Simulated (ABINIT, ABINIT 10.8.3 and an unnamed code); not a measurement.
# Do two plane-wave codes agree on CsCdF3 (Pm-3m)?

At matched settings, how closely do two programs agree for CsCdF3 (Pm-3m)?

Program: ABINIT 10.8.3 and the unnamed code. Level of theory: LDA and many-body steps on it, plane waves. Results are calculated unless marked as measured.

## (1) The structure

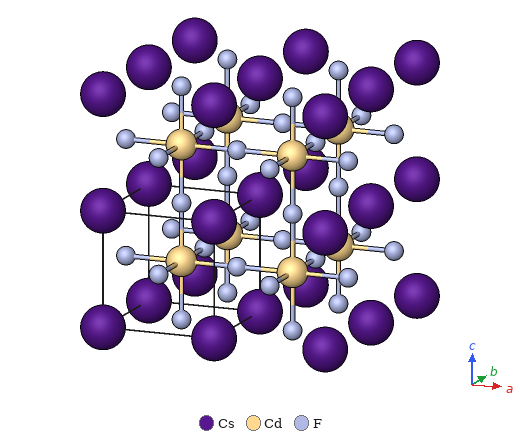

The starting structure, seen slightly off an axis (caesium purple, cadmium orange, fluorine light blue). 2×2×2 cells are drawn. Some periodic images of atoms are drawn too.

The cell and positions are those that the Materials Project relaxed with its own functionals (PBE, PBE+U or r2SCAN), kept fixed. Spin-orbit coupling is left out unless a step names it.

## (2) Empty states on the mesh, 2×2×2 mesh, 187 bands

This step: ABINIT 10.8.3; DFT, LDA, plane waves, norm-conserving pseudopotentials.

The sums over transitions need many empty states on a uniform mesh; this step solves for them.

Input file run.abi:

```
acell 3*1.0 Angstrom
rprim 
  4.486810680000 0.000000000000 0.000000000000
  0.000000000000 4.486810680000 0.000000000000
  0.000000000000 0.000000000000 4.486810680000
ntypat 3
znucl 55 48 9
natom 5
typat 1 2 3 3 3
xred 
  0.000000000000 0.000000000000 0.000000000000
  0.500000000000 0.500000000000 0.500000000000
  0.000000000000 0.500000000000 0.500000000000
  0.500000000000 0.000000000000 0.500000000000
  0.500000000000 0.500000000000 0.000000000000
pp_dirpath "pseudos"
pseudos "Cs.upf, Cd.upf, F.upf"
ecut 47
ngkpt 2 2 2
nshiftk 1
shiftk 0 0 0
kptopt 1
chksymbreak 0
iscf -2
irdden 1
istwfk *1
nband 187
nbdbuf 16
tolwfr 1e-09
nstep 60
prtvol 0
indata_prefix "in"
outdata_prefix "out"
tmpdata_prefix "tmp"
```

Launch:

```console
$ OMP_NUM_THREADS=1 mpirun -n 4 abinit run.abi > log
```

Numbers of over 12 decimals in the logs are rounded to 6 here.

The program printed:

```text
.Version 10.8.3 of ABINIT. v10.8.2 released Aug 2026.

 Symmetries : space group Pm -3 m (#221); Bravais cP (primitive cubic)
[... echo of the input left out ...]
== DATASET  1 ==================================================================
-   mpi_nproc: 4, omp_nthreads: 1 (-1 if OMP is not activated)

--- !DatasetInfo
iteration_state: {dtset: 1, }
dimensions: {natom: 5, nkpt: 4, mband: 187, nsppol: 1, nspinor: 1, nspden: 1, mpw: 9448, }
cutoff_energies: {ecut:  47.0, pawecutdg:  -1.0, }
[...]
2.74859    2.76298    2.76298    2.76298    2.78041    2.78041    2.78041    2.80093
   2.80093    2.80093    2.80723    2.80723    2.80723    2.82199    2.82199    2.86789
   2.92148    2.92189    2.93488
 prteigrs : prtvol=0 or 1, do not print more k-points.

== END DATASET(S) ==============================================================
================================================================================

 -outvars: echo values of variables after computation  --------
            nband         187
             nkpt           4
          spgroup         221
 [... the other variables as echoed above ...]

 Calculation completed.
```

Wall time 91 s (4 MPI ranks of Arm Neoverse V2, shared host); peak memory 0.5 GiB; 6.1 min of CPU time.

Numbers from this step:

| Property | Result |
| --- | --- |
| gap | 3.083 eV |
| k of the valence top | 0.5, 0.5, 0.5 |
| k of the conduction bottom | 0, 0, 0 |
| least direct gap | 4.172 eV |
| k points computed | 4 |
| lowest point of the top converged band, above the valence top | 73.0601 eV |

On this mesh the gap is 3.083 eV.

The density comes from a self-consistent run that is not shown.

## (3) Screening, 2×2×2 mesh, 84 bands, screening to 114.3 eV

The RPA dielectric matrix is built and inverted for each q.

This step: RPA screening on LDA, plane waves, norm-conserving pseudopotentials.

run.abi, as its differences from that of step 2:

```diff
@@ -23,10 +23,11 @@
 chksymbreak 0
-iscf -2
-irdden 1
 istwfk *1
-nband 187
-nbdbuf 16
-tolwfr 1e-09
-nstep 60
-prtvol 0
+occopt 1
+irdwfk 1
+optdriver 3
+nband 84
+ecuteps 4.2
+inclvkb 2
+awtr 1
+symchi 1
 indata_prefix "in"
```

The program printed:

```text
.Version 10.8.3 of ABINIT. v10.8.2 released Aug 2026.

 Symmetries : space group Pm -3 m (#221); Bravais cP (primitive cubic)
[... echo of the input left out ...]
== DATASET  1 ==================================================================
-   mpi_nproc: 4, omp_nthreads: 1 (-1 if OMP is not activated)

--- !DatasetInfo
iteration_state: {dtset: 1, }
dimensions: {natom: 5, nkpt: 4, mband: 84, nsppol: 1, nspinor: 1, nspden: 1, mpw: 9448, }
cutoff_energies: {ecut:  47.0, pawecutdg:  -1.0, }
electrons: {nelect:   5.00000000E+01, charge:   0.00000000E+00, occopt:   1.00000000E+00, tsmear:   1.00000000E-02, }

 SCREENING: Calculation of the susceptibility and dielectric matrices

 Based on a program developped by R.W. Godby, V. Olevano, G. Onida, and L. Reining.
 Incorporated in ABINIT by V. Olevano, G.-M. Rignanese, and M. Torrent.
.Using double precision arithmetic ; gwpc =  8

[... cell and pseudopotentials left out ...]
--------------------------------------------------------------------------------

 ==== K-mesh for the wavefunctions ====
 Number of points in the irreducible wedge :     4
[... list of points left out ...]
 Together with 48 symmetry operations and time-reversal symmetry
 yields     8 points in the full Brillouin Zone.

 ==== Q-mesh for the screening function ====
 Number of points in the irreducible wedge :     4
[... list of points left out ...]
 Together with 48 symmetry operations and time-reversal symmetry
 yields     8 points in the full Brillouin Zone.

 setmesh: FFT mesh size selected  =    36x   36x   36
          total number of points  =        46656

 vcoul_init : cutoff-mode = AUXILIARY_FUNCTION
 q-points for optical limit:   1
     1)      0.000010    0.000020    0.000030

- screening: taking advantage of time-reversal symmetry
- Maximum band index for partially occupied states nbvw = 25
- Remaining bands to be divided among processors   nbcw = 59
- Number of bands treated by each node ~14

 Number of electrons calculated from density =   50.0000; Expected =   50.0000
 average of density, n =  0.082028
 r_s =    1.4277
 omega_plasma =   27.6271 [eV]

 calculating chi0 at frequencies [eV] :
  1    0.000000E+00    0.000000E+00
  2    0.000000E+00    2.762712E+01

--------------------------------------------------------------------------------
  q-point number  1        q = ( 0.000000, 0.000000, 0.000000) [r.l.u.]
--------------------------------------------------------------------------------
[... chi0 elements left out ...]
 For q-point:  0.000010 0.000020 0.000030
  dielectric constant =   2.7037
  dielectric constant without local fields =   2.9252

  Average fulfillment of the sum rule on Im[epsilon] for q-point    1 :     33.88  [%]
[... wings left out ...]
  q-point number  2        q = ( 0.500000, 0.000000, 0.000000) [r.l.u.]
--------------------------------------------------------------------------------
[... chi0 elements left out ...]
  Average fulfillment of the sum rule on Im[epsilon] for q-point    2 :     41.90  [%]

 [... 2 further q-points ...]
```

It took 18 s on 4 MPI ranks; peak memory 1.3 GiB.

This step gave:

* ε∞ with local fields, on this mesh, along the program's q direction: 2.704
* the same without local fields: 2.925
* plasma frequency: 27.63 eV
* plane waves in the screening matrix: 251

Local fields lower ε∞ by 8 %. On a Γ-centred mesh this coarse the value itself is usually too large, while a short band sum pulls it down.

## (4) ABINIT, norm-conserving, Godby-Needs plasmon pole

The self-energy is evaluated for the states that the input lists, and the levels follow from it, in one-shot runs by the linearised quasiparticle equation.

This step: G0W0 on LDA, plane waves, norm-conserving pseudopotentials.

run.abi, as its differences from that of step 3:

```diff
@@ -26,8 +26,17 @@
 irdwfk 1
-optdriver 3
+optdriver 4
 nband 84
+gwcalctyp 0
+ecutsigx 47
+symsigma 1
+nkptgw 2
+kptgw 
+  0.5000000000 0.5000000000 0.5000000000
+  0.0000000000 0.0000000000 0.0000000000
+bdgw 
+  24 28
+  23 28
 ecuteps 4.2
-inclvkb 2
-awtr 1
-symchi 1
+irdscr 1
+ppmodel 1
 indata_prefix "in"
```

The program printed:

```text
.Version 10.8.3 of ABINIT. v10.8.2 released Aug 2026.

 Symmetries : space group Pm -3 m (#221); Bravais cP (primitive cubic)
[... echo of the input left out ...]
== DATASET  1 ==================================================================
-   mpi_nproc: 4, omp_nthreads: 1 (-1 if OMP is not activated)

--- !DatasetInfo
iteration_state: {dtset: 1, }
dimensions: {natom: 5, nkpt: 4, mband: 84, nsppol: 1, nspinor: 1, nspden: 1, mpw: 9448, }
cutoff_energies: {ecut:  47.0, pawecutdg:  -1.0, }
electrons: {nelect:   5.00000000E+01, charge:   0.00000000E+00, occopt:   1.00000000E+00, tsmear:   1.00000000E-02, }

 SIGMA: Calculation of the GW corrections

 Based on a program developped by R.W. Godby, V. Olevano, G. Onida, and L. Reining.
 Incorporated in ABINIT by V. Olevano, G.-M. Rignanese, and M. Torrent.
.Using double precision arithmetic ; gwpc =  8

[... cell and pseudopotentials left out ...]
--------------------------------------------------------------------------------

 ==== K-mesh for the wavefunctions ====
 Number of points in the irreducible wedge :     4
[... list of points left out ...]
 Together with 48 symmetry operations and time-reversal symmetry
 yields     8 points in the full Brillouin Zone.

 ==== Q-mesh for screening function ====
 Number of points in the irreducible wedge :     4
[... list of points left out ...]
 Together with 48 symmetry operations and time-reversal symmetry
 yields     8 points in the full Brillouin Zone.

 vcoul_init : cutoff-mode = AUXILIARY_FUNCTION
 q-points for optical limit:   1
     1)      0.000010    0.000020    0.000030
 setmesh: FFT mesh size selected  =    54x   54x   54
          total number of points  =       157464

 Number of electrons calculated from density =   50.0000; Expected =   50.0000
 average of density, n =  0.082028
 r_s =    1.4277
 omega_plasma =   27.6271 [eV]

 === KS Band Gaps ===
  >>>> For spin  1
   Minimum direct gap =   4.1725 [eV], located at k-point      :   0.0000  0.0000  0.0000
   Fundamental gap    =   3.0826 [eV], Top of valence bands at :   0.5000  0.5000  0.5000
                                       Bottom of conduction at :   0.0000  0.0000  0.0000
 SIGMA fundamental parameters:
 PLASMON POLE MODEL  1
 number of plane-waves for SigmaX                 9435
 number of plane-waves for SigmaC and W            251
 number of plane-waves for wavefunctions          9435
 number of bands                                    84
 number of independent spin polarizations            1
 number of spinorial components                      1
 number of k-points in IBZ                           4
 number of q-points in IBZ                           4
 number of symmetry operations                      48
 number of k-points in BZ                            8
 number of q-points in BZ                            8
 number of frequencies for dSigma/dE                 9
 frequency step for dSigma/dE [eV]                0.25
 number of omega for Sigma on real axis              0
 max omega for Sigma on real axis  [eV]           0.00
 zcut for avoiding poles [eV]                     0.10

 EPSILON^-1 parameters (SCR file):
 dimension of the eps^-1 matrix on file            251
 dimension of the eps^-1 matrix used               251
 number of plane-waves for wavefunctions          9435
 number of bands                                    84
 number of q-points in IBZ                           4
 number of frequencies                               2
 number of real frequencies                          1
 number of imag frequencies                          1

 matrix elements of self-energy operator (all in [eV])

 Perturbative Calculation

--- !SelfEnergy_ee
iteration_state: {dtset: 1, }
kpoint     : [   0.500,    0.500,    0.500, ]
spin       : 1
KS_gap     :    7.032
QP_gap     :   10.042
Delta_QP_KS:    3.010
data: !SigmaeeData |
     Band     E0 <VxcDFT>   SigX SigC(E0)      Z dSigC/dE  Sig(E)    E-E0       E
       24   1.776 -25.210 -31.721   5.112   0.801  -0.248 -26.331  -1.121   0.655
       25   1.776 -25.210 -31.721   5.112   0.801  -0.248 -26.331  -1.121   0.655
       26   8.808 -10.170  -5.012  -2.990   0.872  -0.147  -8.281   1.889  10.697
       27   8.808 -10.170  -5.012  -2.990   0.872  -0.147  -8.281   1.889  10.697
       28   8.808 -10.170  -5.012  -2.990   0.872  -0.147  -8.281   1.889  10.697

--- !SelfEnergy_ee
iteration_state: {dtset: 1, }
kpoint     : [   0.000,    0.000,    0.000, ]
spin       : 1
KS_gap     :    4.172
QP_gap     :    7.630
Delta_QP_KS:    3.458
data: !SigmaeeData |
     Band     E0 <VxcDFT>   SigX SigC(E0)      Z dSigC/dE  Sig(E)    E-E0       E
       23   0.686 -21.440 -28.669   5.542   0.786  -0.272 -22.766  -1.326  -0.641
       24   0.686 -21.440 -28.669   5.542   0.786  -0.272 -22.766  -1.326  -0.641
       25   0.686 -21.440 -28.669   5.542   0.786  -0.272 -22.766  -1.326  -0.641
       26   4.858 -12.789  -7.394  -2.931   0.865  -0.156 -10.657   2.132   6.990
       27   9.186  -8.532  -3.718  -2.918   0.878  -0.138  -6.866   1.666  10.851
       28   9.186  -8.532  -3.718  -2.918   0.878  -0.138  -6.866   1.666  10.851

== END DATASET(S) ==============================================================
================================================================================

 -outvars: echo values of variables after computation  --------
           etotal      0.0000000000E+00
            nband          84
             nkpt           4
          spgroup         221
 [... the other variables as echoed above ...]

 Calculation completed.
```

It took 6.6 s on 4 MPI ranks; peak memory 1 GiB.

Numbers from this step:

| Item | Value |
| --- | --- |
| G0W0 gap on the points computed | 6.335 eV |
| starting gap on the mesh | 3.083 eV |
| k of the valence top | 0.5, 0.5, 0.5 |
| k of the conduction bottom | 0, 0, 0 |
| Z at the valence top | 0.801 |
| Z at the conduction bottom | 0.865 |
| least direct G0W0 gap on the computed points | 7.631 eV |

The gap on the mesh goes from 3.08 eV to 6.33 eV, a correction of +3.25 eV.

## (5) Screening, 2×2×2 mesh, 84 bands, screening to 114.3 eV

This step: RPA screening on LDA, plane waves, norm-conserving pseudopotentials.

run.abi, as its differences from that of step 4:

```diff
@@ -26,17 +26,14 @@
 irdwfk 1
-optdriver 4
+optdriver 3
 nband 84
-gwcalctyp 0
-ecutsigx 47
-symsigma 1
-nkptgw 2
-kptgw 
-  0.5000000000 0.5000000000 0.5000000000
-  0.0000000000 0.0000000000 0.0000000000
-bdgw 
-  24 28
-  23 28
 ecuteps 4.2
-irdscr 1
-ppmodel 1
+inclvkb 2
+awtr 1
+symchi 1
+gwcalctyp 2
+nfreqre 16
+freqremax 40 eV
+nfreqim 8
+spmeth 1
+nomegasf 120
 indata_prefix "in"
```

The program printed:

```text
.Version 10.8.3 of ABINIT. v10.8.2 released Aug 2026.

 Symmetries : space group Pm -3 m (#221); Bravais cP (primitive cubic)
[... echo of the input left out ...]
== DATASET  1 ==================================================================
-   mpi_nproc: 4, omp_nthreads: 1 (-1 if OMP is not activated)

--- !DatasetInfo
iteration_state: {dtset: 1, }
dimensions: {natom: 5, nkpt: 4, mband: 84, nsppol: 1, nspinor: 1, nspden: 1, mpw: 9448, }
cutoff_energies: {ecut:  47.0, pawecutdg:  -1.0, }
electrons: {nelect:   5.00000000E+01, charge:   0.00000000E+00, occopt:   1.00000000E+00, tsmear:   1.00000000E-02, }

 SCREENING: Calculation of the susceptibility and dielectric matrices

 Based on a program developped by R.W. Godby, V. Olevano, G. Onida, and L. Reining.
 Incorporated in ABINIT by V. Olevano, G.-M. Rignanese, and M. Torrent.
.Using double precision arithmetic ; gwpc =  8

[... cell and pseudopotentials left out ...]
--------------------------------------------------------------------------------

 ==== K-mesh for the wavefunctions ====
 Number of points in the irreducible wedge :     4
[... list of points left out ...]
 Together with 48 symmetry operations and time-reversal symmetry
 yields     8 points in the full Brillouin Zone.

 ==== Q-mesh for the screening function ====
 Number of points in the irreducible wedge :     4
[... list of points left out ...]
 Together with 48 symmetry operations and time-reversal symmetry
 yields     8 points in the full Brillouin Zone.

 setmesh: FFT mesh size selected  =    36x   36x   36
          total number of points  =        46656

 vcoul_init : cutoff-mode = AUXILIARY_FUNCTION
 q-points for optical limit:   1
     1)      0.000010    0.000020    0.000030

- screening: taking advantage of time-reversal symmetry
- Maximum band index for partially occupied states nbvw = 25
- Remaining bands to be divided among processors   nbcw = 59
- Number of bands treated by each node ~14

 Number of electrons calculated from density =   50.0000; Expected =   50.0000
 average of density, n =  0.082028
 r_s =    1.4277
 omega_plasma =   27.6271 [eV]

 calculating chi0 at frequencies [eV] :
  1    0.000000E+00    0.000000E+00
  2    2.666667E+00    0.000000E+00
  3    5.333333E+00    0.000000E+00
[...]
23    0.000000E+00    7.036148E+01
 24    0.000000E+00    9.906973E+01

--------------------------------------------------------------------------------
  q-point number  1        q = ( 0.000000, 0.000000, 0.000000) [r.l.u.]
--------------------------------------------------------------------------------
[... chi0 elements left out ...]
  [... further frequencies ...]

 No. of calculated frequencies >  15, stop printing
 For q-point:  0.000010 0.000020 0.000030
  dielectric constant =   2.7242
  dielectric constant without local fields =   2.9466

  Average fulfillment of the sum rule on Im[epsilon] for q-point    1 :     33.88  [%]
[... wings left out ...]
  q-point number  2        q = ( 0.500000, 0.000000, 0.000000) [r.l.u.]
--------------------------------------------------------------------------------
[... chi0 elements left out ...]
  [... further frequencies ...]

 No. of calculated frequencies >  15, stop printing
  Average fulfillment of the sum rule on Im[epsilon] for q-point    2 :     41.90  [%]

 [... 2 further q-points ...]
```

Run time: 22 s. Hardware: 4 MPI ranks; peak memory 1.7 GiB.

This step gave:

```yaml
eps_infinity_with_local_fields_on_this_mesh_along_the_program_s_q_direction: 2.724
the_same_without_local_fields: 2.947
plasma_frequency: 27.63 eV
plane_waves_in_the_screening_matrix: 251
```

[end of part 1 of 3]

[Paths, hosts, dates, memory and timing lines, banners, echoed tables and standing remarks are left out of the program output.]

[Logs are printed without paths, hosts, clocks, repeated set-up lines and the standing remarks that a program may print on its own settings, such as how far it seeks lower states.]

[Runs of the session that timed out or met a known fault of the program may be left out.]

[Hosts, paths, dates, database ids (printed as entryN), source tags and the programs' standing remarks are cut or masked in the printed files.]

[G0W0 gaps are taken among the corrected bands and points alone; a level outside them can change the order at an edge.]

[Where the unnamed code stands beside ABINIT at settings called matched, ABINIT's density can come from a denser mesh and the files from another edition; pairs whose starting gaps differed by over 0.03 eV were left out, so agreement reads better than it is.]
